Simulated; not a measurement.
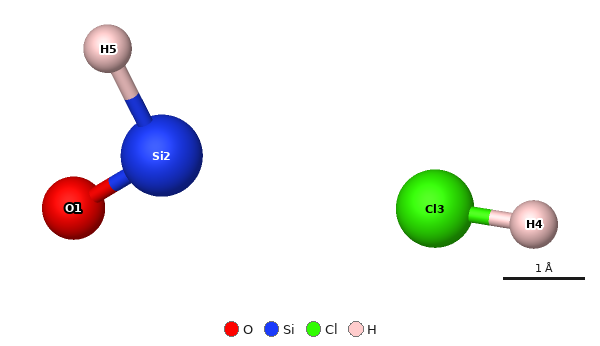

*The structure as given in the input (ball-and-stick view, seen at a tilt; atoms are numbered from 1 in the order of the input).*

# SiH₂ClO (charge −1): single-point calculation

SiH₂ClO, charge −1, computed with RKS r2SCAN-D4/def2-TZVPPD.

The geometry comes from this level: PBE0-D4/def2-TZVPD.

Input file
```yaml
crystal:
  periodic: [false, false, false]
  atoms:
    - {symbol: O, position_ang: [-1.992419, 0.095242, -0.356128]}
    - {symbol: Si, position_ang: [-0.477704, 0.390371, -0.114184]}
    - {symbol: Cl, position_ang: [2.299606, -1.125914, 1.577128]}
    - {symbol: H, position_ang: [3.332021, -1.634870, 2.175392]}
    - {symbol: H, position_ang: [-0.164108, 1.787646, -0.861100]}
basis:
  gaussian: {orbitals: "def2-TZVPPD.json"}
total_charge: -1
hamiltonian: {xc: r2scan, dispersion: d4}
```

Launch command:
```bash
dft run in.yaml --threads 2 --pin off --events-out ev --progress --plain --max-ram 4352MiB
```

The program's output
```
Functional definition: r2SCAN
  name "r2SCAN"
  cite "Furness, Kaplan, Ning, Perdew & Sun, J. Phys. Chem. Lett. 11, 8208 (2020) doi:10.1021/acs.jpclett.0c02405"
  cite "Furness, Kaplan, Ning, Perdew & Sun, J. Phys. Chem. Lett. 11, 9248 (2020) doi:10.1021/acs.jpclett.0c03077"
  parent r2scan
  parameter k0 = 0.174
  parameter k1 = 0.065
  parameter a1 = 4.9479
  exchange = r2scan_x(k0 = k0, k1 = k1, a1 = a1)
  correlation = r2scan_c
931 factors; their error is unknown
mean field evaluation 1: about -22476.4592 eV, gradient 3.6e1 eV
mean field evaluation 2: about -22380.5354 eV, gradient 1.6e2 eV
mean field evaluation 4: about -22479.1655 eV, gradient 1.1e1 eV
mean field evaluation 8: about -22479.4350 eV, gradient 6.7e-2 eV
mean field evaluation 16: about -22479.4151 eV, gradient 1.3e-4 eV
mean field -22479.41508284 eV, -826.1032671994 hartree, gradient 3.3e-5 eV, S^2 0.000000; 0 other end points of the search recorded, 0 dependent functions left out
reference -22479.41510250 eV, -826.1032679219 hartree; 21, 21 occupied and 152, 152 virtual orbitals, 931 factors
Total energy: -22479.43650853 eV, -826.1040545792 hartree
```

Summary

- outcome: converged
- total energy: −22479.4365 eV
- mean-field energy: −22479.4151 eV
- dispersion energy: −0.0214 eV
- SCF solution under orbital rotations: stable
- hardware: 2 threads of Arm Neoverse V2, 23 GiB of memory available, shared host
- wall time: 3 s (CPU time 5.5 s)
- peak memory: 0.19 GiB
